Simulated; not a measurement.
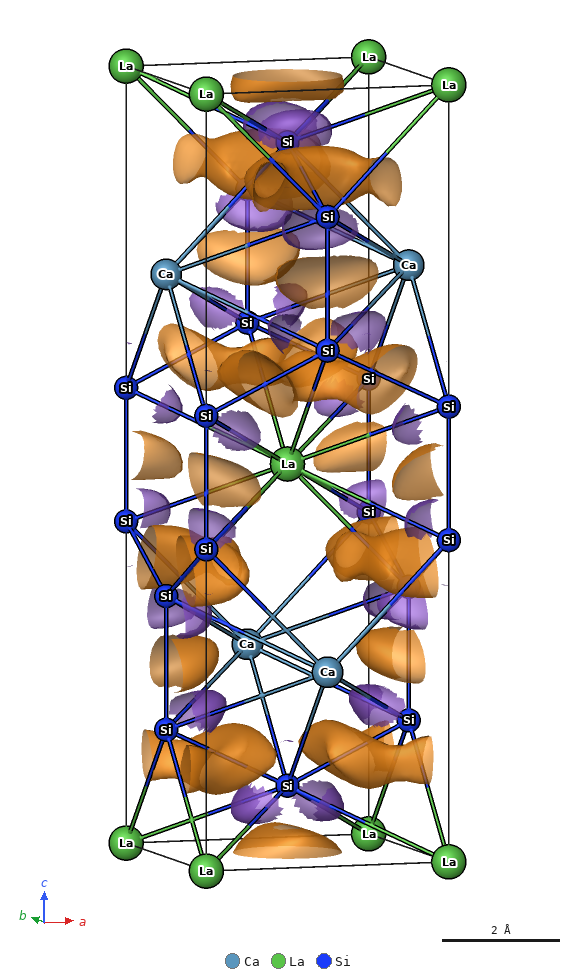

The picture shows: CaLaSi$_{4}$. Bonding charge density, ρ(crystal) − Σ ρ(neutral atoms): orange surfaces at +0.03 and purple ones at −0.03 e/Å³, in the conventional cell seen slightly off an axis (the regions close to the nuclei are left out). Cores are masked to 1.0 Å (Ca), 1.0 Å (La) and 0.8 Å (Si).

Space group I-4m2. The cell comes from a database of computed structures, not from a measurement.

These are results of an electronic-structure code, DFT r2SCAN, scalar-relativistic, plane waves, PAW, not measurements.

Core electrons are frozen (PAW), so the fields are smoothed inside the atomic spheres.

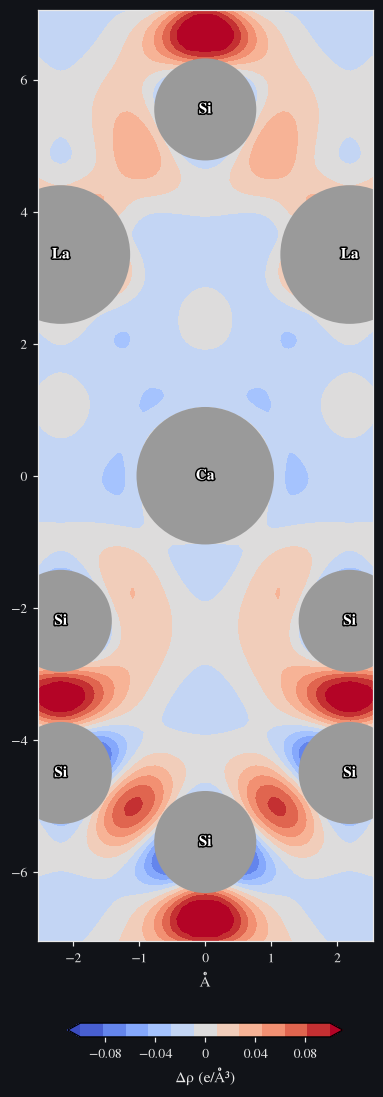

Second picture: a map on the (100) plane of the conventional cell, with grey discs over the atomic cores.

Describe the bonding charge.

Answer. Si–Si (2.30 Å): Δρ is +0.15 e/Å³ at the midpoint, where it peaks: a build-up of bond charge.
La–Si (3.10 Å): Δρ is +0.02 e/Å³ at the midpoint.
Ca–Si (3.10 Å): Δρ is +0.007 e/Å³ at the midpoint, so little or no bond charge builds up halfway.
Over the whole cell, outside the masked cores, the largest gain, 0.15 e/Å³, lies 1.2 Å from a silicon nucleus, and the largest loss lies at the edge of the masked core of Si.
In all about 0.20 e an atom is rearranged against the free atoms.
Bader charges: Ca +1.39, La +1.43 and Si −0.70 e. Among metals such charges hang on how the charge between the atoms is shared out.

Cost of the run: 100 s on 2 threads of Arm Neoverse N1, with other jobs on the host, peak memory 0.64 GiB.
